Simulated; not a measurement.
# SiPH3 (singlet): one geometry, many settings

What do other methods and options give for SiPH3 (singlet) at this geometry, and how long do they take?

Program: an electronic-structure code, Gaussian basis. Level of theory: the settings change from run to run. These are calculated values, not measurements.

17 further runs of the same task are left out: 8 that didn't finish, 9 set aside as unsound or not needed. Runs told in other sessions of the task aren't counted.

## (1) What is computed

The geometry is a PBE0/def2-TZVP stationary point (not a proven minimum) of the parent state, kept for this charge and spin.

5 atoms, charge 0, spin multiplicity 1.

Atoms are counted from 1 here; the program's logs count them from 0.

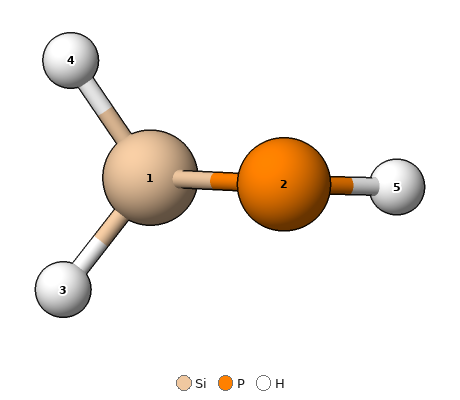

The geometry (silicon light orange, phosphorus orange, hydrogen white); atoms are numbered from 1 in the order of the file.

Coordinates:

```csv
atom,x (Å),y (Å),z (Å)
Si1,-0.1152,0.0000,1.1364
P2,0.1106,0.0000,-1.0974
H3,0.5486,-1.2064,1.7149
H4,0.5486,1.2064,1.7149
H5,-1.2866,0.0000,-1.3719
```

## (2) CCSDT/STO-3G

in.yaml

```yaml
crystal:
  periodic: [false, false, false]
  atoms:
    - {symbol: Si, position_ang: [-0.115193, 0.000000, 1.136422]}
    - {symbol: P, position_ang: [0.110612, 0.000000, -1.097420]}
    - {symbol: H, position_ang: [0.548626, -1.206414, 1.714912]}
    - {symbol: H, position_ang: [0.548640, 1.206407, 1.714913]}
    - {symbol: H, position_ang: [-1.286574, 0.000008, -1.371929]}
basis:
  gaussian: {orbitals: STO-3G}
magnetization: {spin_polarized: false}
hamiltonian: {xc: {name: PBE0}}
correlation: {method: ccsdt, electrons: valence, diis_vectors: 1}
```

Run with:

```bash
$ dft run in.yaml --threads 1 --pin off --events-out ev --progress --plain --max-ram 2393MiB
```

The log of the run:

```text
Functional definition: PBE0
  name "PBE0"
  cite "Adamo & Barone, J. Chem. Phys. 110, 6158 (1999) doi:10.1063/1.478522"
  cite "Perdew, Burke & Ernzerhof, Phys. Rev. Lett. 77, 3865 (1996) doi:10.1103/PhysRevLett.77.3865"
  parent pbe
  parameter a = 0.25
  parameter kappa = 0.804
  parameter beta = 0.06672455060314922
  exchange = (1 - a)*pbe_x(kappa = kappa, mu = beta*pi^2/3) + a*exact_x
  correlation = pbe_c(beta = beta)
354 factors; integrals over basis functions are off by at most 2.7e-8 eV
mean field evaluation 1: about -17003.4202 eV, gradient 2.5e1 eV
mean field evaluation 2: about -17003.3995 eV, gradient 2.5e1 eV
mean field evaluation 4: about -17001.0481 eV, gradient 2.5e1 eV
mean field evaluation 8: about -17006.7298 eV, gradient 7.0e-2 eV
mean field evaluation 16: about -17007.3953 eV, gradient 1.4e-5 eV
mean field evaluation 32: about -17004.5894 eV, gradient 1.8e0 eV
mean field -17007.39530417 eV, -625.0102494016 hartree, gradient 1.9e-6 eV, S^2 0.000000; 5 other end points of the search recorded, 0 dependent functions left out; unrestricted orbitals would lower it
mean field evaluation 64: about -16984.8246 eV, gradient 2.1e-2 eV
unrestricted determinant -16984.83489492 eV, -624.1811696537 hartree, S^2 1.0137
10 core orbitals not correlated: weight in the atoms' cores, before any rotation towards them, 0.999 or more for the frozen orbitals, at most 0.000 for the correlated occupied ones
reference -16981.34323458 eV, -624.0528535028 hartree; 6, 6 occupied and 5, 5 virtual orbitals, 354 factors
second order -3.41520060 eV of doubles, -0.13758469 eV of singles
cycle   1  -3.74681841 eV  change   -8.3e-1 eV  update   1.3e-1
cycle   2  -4.17655163 eV  change   -4.3e-1 eV  update   9.8e-2
cycle   3  -4.43723258 eV  change   -2.6e-1 eV  update   8.5e-2
cycle   4  -4.62090988 eV  change   -1.8e-1 eV  update   7.6e-2
cycle   5  -4.76125148 eV  change   -1.4e-1 eV  update   6.9e-2
cycle   6  -4.87481237 eV  change   -1.1e-1 eV  update   6.3e-2
cycle   7  -4.96969239 eV  change   -9.5e-2 eV  update   5.8e-2
cycle   8  -5.05049001 eV  change   -8.1e-2 eV  update   5.3e-2
cycle   9  -5.70009019 eV  change   -6.5e-1 eV  update   4.9e-2
cycle  10  -5.53822508 eV  change    1.6e-1 eV  update   2.6e-2
cycle  11  -5.57709025 eV  change   -3.9e-2 eV  update   1.5e-2
cycle  12  -5.60739367 eV  change   -3.0e-2 eV  update   1.1e-2
cycle  13  -5.62495429 eV  change   -1.8e-2 eV  update   7.0e-3
cycle  14  -5.62128263 eV  change    3.7e-3 eV  update   3.8e-3
cycle  15  -5.61147320 eV  change    9.8e-3 eV  update   2.9e-3
cycle  16  -5.60831534 eV  change    3.2e-3 eV  update   1.7e-3
cycle  17  -5.60280682 eV  change    5.5e-3 eV  update   1.4e-3
cycle  18  -5.60039127 eV  change    2.4e-3 eV  update   1.0e-3
cycle  19  -5.59695473 eV  change    3.4e-3 eV  update   8.1e-4
cycle  20  -5.59576259 eV  change    1.2e-3 eV  update   5.5e-4
cycle  21  -5.59516008 eV  change    6.0e-4 eV  update   3.6e-4
cycle  22  -5.59522941 eV  change   -6.9e-5 eV  update   2.4e-4
cycle  23  -5.59542094 eV  change   -1.9e-4 eV  update   1.5e-4
cycle  24  -5.59572980 eV  change   -3.1e-4 eV  update   1.1e-4
cycle  25  -5.59589357 eV  change   -1.6e-4 eV  update   7.7e-5
cycle  26  -5.59612632 eV  change   -2.3e-4 eV  update   6.2e-5
cycle  27  -5.59624878 eV  change   -1.2e-4 eV  update   4.7e-5
cycle  28  -5.59637572 eV  change   -1.3e-4 eV  update   3.5e-5
cycle  29  -5.59642873 eV  change   -5.3e-5 eV  update   2.4e-5
cycle  30  -5.59644786 eV  change   -1.9e-5 eV  update   1.5e-5
cycle  31  -5.59644256 eV  change    5.3e-6 eV  update   9.6e-6
cycle  32  -5.59643511 eV  change    7.5e-6 eV  update   5.8e-6
cycle  33  -5.59642666 eV  change    8.4e-6 eV  update   3.7e-6
cycle  34  -5.59642101 eV  change    5.7e-6 eV  update   2.4e-6
cycle  35  -5.59641631 eV  change    4.7e-6 eV  update   1.6e-6
cycle  36  -5.59641322 eV  change    3.1e-6 eV  update   1.1e-6
cycle  37  -5.59641077 eV  change    2.5e-6 eV  update   8.1e-7
cycle  38  -5.59640919 eV  change    1.6e-6 eV  update   5.8e-7
cycle  39  -5.59640801 eV  change    1.2e-6 eV  update   4.2e-7
cycle  40  -5.59640734 eV  change    6.7e-7 eV  update   2.9e-7
cycle  41  -5.59640692 eV  change    4.2e-7 eV  update   2.0e-7
cycle  42  -5.59640671 eV  change    2.1e-7 eV  update   1.3e-7
cycle  43  -5.59640657 eV  change    1.4e-7 eV  update   9.1e-8
WARN: these amplitudes may be one of several solutions (largest doubles amplitude 1.07, level shift 2.89 eV)
Total energy: -16986.93964115 eV, -624.2585176510 hartree
```

Wall time 1.8 s (1 thread of Arm Neoverse V2, shared host).

From the report: correlation -5.5964 eV; T1 0.073; largest double amplitude 1.07. The orbitals are Kohn-Sham ones, so correlation energy and T1 don't compare with those on Hartree-Fock orbitals. The report flags that the cluster equations may have other roots.

## (3) MP2 on UHF/cc-pVDZ

Changes to in.yaml since step 2:

```diff
@@ -9,5 +9,5 @@
 basis:
-  gaussian: {orbitals: STO-3G}
-magnetization: {spin_polarized: false}
-hamiltonian: {xc: {name: PBE0}}
-correlation: {method: ccsdt, electrons: valence, diis_vectors: 1}
+  gaussian: {orbitals: cc-pVDZ}
+magnetization: {spin_polarized: true, initial_magnetization: 0}
+correlation: {method: mp2, electrons: valence}
+output: {forces: true}
```

Same command.

The log of the run:

```text
Functional definition: HF
  name "HF"
  cite "Fock, Z. Phys. 61, 126 (1930) doi:10.1007/BF01340294"
  parent pbe
  exchange = exact_x
  correlation = 0
507 factors; integrals over basis functions are off by at most 1.1e-3 eV
mean field evaluation 1: about -17176.5100 eV, gradient 1.3e1 eV
mean field evaluation 2: about -17176.5311 eV, gradient 1.3e1 eV
mean field evaluation 4: about -17178.1041 eV, gradient 1.5e0 eV
mean field evaluation 8: about -17178.1574 eV, gradient 8.3e-2 eV
mean field evaluation 16: about -17178.2584 eV, gradient 8.6e-1 eV
mean field evaluation 32: about -17180.1338 eV, gradient 3.4e-1 eV
mean field evaluation 64: about -17180.1395 eV, gradient 2.2e-6 eV
mean field evaluation 96: about -17180.1395 eV, gradient 2.0e-3 eV
mean field -17180.13950894 eV, -631.3584818367 hartree, gradient 1.9e-6 eV, S^2 1.021644; 10 other end points of the search recorded, 0 dependent functions left out
10 core orbitals not correlated: weight in the atoms' cores, before any rotation towards them, 1.000 or more for the frozen orbitals, at most 0.000 for the correlated occupied ones
reference -17180.13950894 eV, -631.3584818367 hartree; 6, 6 occupied and 35, 35 virtual orbitals, 507 factors
second order -4.98944841 eV of doubles, -0.00000000 eV of singles
the calculation of the forces begins
mean field evaluation 128: about -17180.1395 eV, gradient 1.9e-6 eV
Total energy: -17185.12895735 eV, -631.5418406839 hartree
Atom 0 at    -0.115193     0.000000     1.136422 Å, force     0.068702    -0.000001     0.458478 eV/Å
Atom 1 at     0.110612     0.000000    -1.097420 Å, force     0.141563    -0.000001    -0.470307 eV/Å
Atom 2 at     0.548626    -1.206414     1.714912 Å, force    -0.047955    -0.017593     0.009586 eV/Å
Atom 3 at     0.548640     1.206407     1.714913 Å, force    -0.047955     0.017594     0.009586 eV/Å
Atom 4 at    -1.286574     0.000008    -1.371929 Å, force    -0.114355     0.000001    -0.007343 eV/Å
Dipole moment:    -0.155846     0.000001     0.040452 e Å
```

It took 2.1 s on 1 thread of Arm Neoverse V2, shared host.

From the report: ⟨S²⟩ of the determinant 1.022 (pure singlet: 0.00). The determinant of MP2 (⟨S²⟩ 1.02) is far from a pure spin state, so its energy mixes those of several spin states; that is harmless only where they are near-degenerate.

## (4) CCSDT/STO-3G

Changes to in.yaml since step 3:

```diff
@@ -9,5 +9,5 @@
 basis:
-  gaussian: {orbitals: cc-pVDZ}
-magnetization: {spin_polarized: true, initial_magnetization: 0}
-correlation: {method: mp2, electrons: valence}
-output: {forces: true}
+  gaussian: {orbitals: STO-3G, point_charges: [{charge: 0.50, position_ang: [3.248, -0.380, 0.514]}]}
+magnetization: {spin_polarized: false}
+hamiltonian: {xc: {name: PBE}}
+correlation: {method: ccsdt, electrons: all, diis_vectors: 12}
```

The command is unchanged.

The log of the run:

```text
Functional definition: PBE
  name "PBE"
  cite "Perdew, Burke & Ernzerhof, Phys. Rev. Lett. 77, 3865 (1996) doi:10.1103/PhysRevLett.77.3865"
  parent pbe
  parameter kappa = 0.804
  parameter beta = 0.06672455060314922
  exchange = pbe_x(kappa = kappa, mu = beta*pi^2/3)
  correlation = pbe_c(beta = beta)
354 factors; integrals over basis functions are off by at most 2.7e-8 eV
mean field evaluation 1: about -17000.4949 eV, gradient 2.7e1 eV
mean field evaluation 2: about -17000.4636 eV, gradient 2.7e1 eV
mean field evaluation 4: about -16998.7334 eV, gradient 2.4e1 eV
mean field evaluation 8: about -17004.8915 eV, gradient 8.3e0 eV
mean field evaluation 16: about -17004.1717 eV, gradient 1.3e1 eV
mean field evaluation 32: about -16964.9451 eV, gradient 4.7e1 eV
mean field -17005.23165493 eV, -624.9307367585 hartree, gradient 7.7e-7 eV, S^2 0.000000; 1 other end points of the search recorded, 0 dependent functions left out; unrestricted orbitals would lower it
unrestricted determinant -16984.87656211 eV, -624.1827008948 hartree, S^2 1.0150
reference -16981.09389248 eV, -624.0436903498 hartree; 16, 16 occupied and 5, 5 virtual orbitals, 354 factors
second order -3.78553128 eV of doubles, -0.36403818 eV of singles
cycle   1  -4.17258290 eV  change   -8.6e-1 eV  update   1.3e-1
cycle   2  -4.63465448 eV  change   -4.6e-1 eV  update   9.7e-2
cycle   3  -4.90406781 eV  change   -2.7e-1 eV  update   8.2e-2
cycle   4  -5.09422654 eV  change   -1.9e-1 eV  update   7.3e-2
cycle   5  -5.23815491 eV  change   -1.4e-1 eV  update   6.5e-2
cycle   6  -5.35395906 eV  change   -1.2e-1 eV  update   5.9e-2
cycle   7  -5.45005994 eV  change   -9.6e-2 eV  update   5.4e-2
cycle   8  -5.53138449 eV  change   -8.1e-2 eV  update   4.9e-2
cycle   9  -6.14044150 eV  change   -6.1e-1 eV  update   4.5e-2
cycle  10  -5.98583104 eV  change    1.5e-1 eV  update   1.9e-2
cycle  11  -5.92415717 eV  change    6.2e-2 eV  update   1.6e-2
cycle  12  -5.99527940 eV  change   -7.1e-2 eV  update   2.0e-2
cycle  13  -6.05617866 eV  change   -6.1e-2 eV  update   1.1e-2
cycle  14  -6.07309533 eV  change   -1.7e-2 eV  update   2.2e-3
cycle  15  -6.06483349 eV  change    8.3e-3 eV  update   1.2e-3
cycle  16  -6.06591850 eV  change   -1.1e-3 eV  update   2.0e-4
cycle  17  -6.06583599 eV  change    8.3e-5 eV  update   1.1e-4
cycle  18  -6.06537322 eV  change    4.6e-4 eV  update   5.9e-5
cycle  19  -6.06538686 eV  change   -1.4e-5 eV  update   2.4e-5
cycle  20  -6.06544098 eV  change   -5.4e-5 eV  update   1.3e-5
cycle  21  -6.06546486 eV  change   -2.4e-5 eV  update   3.8e-6
cycle  22  -6.06546669 eV  change   -1.8e-6 eV  update   8.5e-7
WARN: these amplitudes may be one of several solutions (largest doubles amplitude 1.03, level shift 3.60 eV)
Total energy: -16987.15935917 eV, -624.2665921393 hartree
```

It took 2.8 s on 1 thread of Arm Neoverse V2, shared host.

From the report: correlation -6.0655 eV; T1 0.035; largest double amplitude 1.03. The orbitals are Kohn-Sham ones, so correlation energy and T1 don't compare with those on Hartree-Fock orbitals. The report flags that the cluster equations may have other roots.

## (5) HF/cc-pVDZ

in.yaml

```yaml
crystal:
  periodic: [false, false, false]
  atoms:
    - {symbol: Si, position_ang: [-0.115193, 0.000000, 1.136422]}
    - {symbol: P, position_ang: [0.110612, 0.000000, -1.097420]}
    - {symbol: H, position_ang: [0.548626, -1.206414, 1.714912]}
    - {symbol: H, position_ang: [0.548640, 1.206407, 1.714913]}
    - {symbol: H, position_ang: [-1.286574, 0.000008, -1.371929]}
basis:
  gaussian: {orbitals: cc-pVDZ}
magnetization: {spin_polarized: true, initial_magnetization: 0}
hamiltonian: {xc: hf}
accuracy: high
scf: {lower_state_search: light}
output: {orbitals: {seedname: orbitals}}
```

Same command.

The log of the run:

```text
Functional definition: HF
  name "HF"
  cite "Fock, Z. Phys. 61, 126 (1930) doi:10.1007/BF01340294"
  parent pbe
  exchange = exact_x
  correlation = 0
1130 factors; integrals over basis functions are off by at most 3.1e-9 eV
mean field evaluation 1: about -17176.5105 eV, gradient 1.3e1 eV
mean field evaluation 2: about -17176.5314 eV, gradient 1.3e1 eV
mean field evaluation 4: about -17178.1045 eV, gradient 1.5e0 eV
mean field evaluation 8: about -17178.1574 eV, gradient 8.5e-2 eV
mean field evaluation 16: about -17178.1577 eV, gradient 8.4e-9 eV
mean field evaluation 32: about -17178.4845 eV, gradient 1.9e-1 eV
mean field evaluation 64: about -17180.1396 eV, gradient 3.2e-4 eV
mean field evaluation 96: about -17178.4862 eV, gradient 1.8e-3 eV
mean field -17180.13956378 eV, -631.3584838520 hartree, gradient 2.4e-8 eV, S^2 1.021644; 6 other end points of the search recorded, 0 dependent functions left out
reference -17180.13956378 eV, -631.3584838520 hartree; 16, 16 occupied and 35, 35 virtual orbitals, 1130 factors
Total energy: -17180.13956378 eV, -631.3584838520 hartree
```

Wall time 2.2 s (1 thread of Arm Neoverse V2, shared host).

From the report: ⟨S²⟩ of the determinant 1.022 (pure singlet: 0.00). The determinant of HF (⟨S²⟩ 1.02) is far from a pure spin state, so its energy mixes those of several spin states; that is harmless only where they are near-degenerate.

(Part 1 of 2 ends here.)
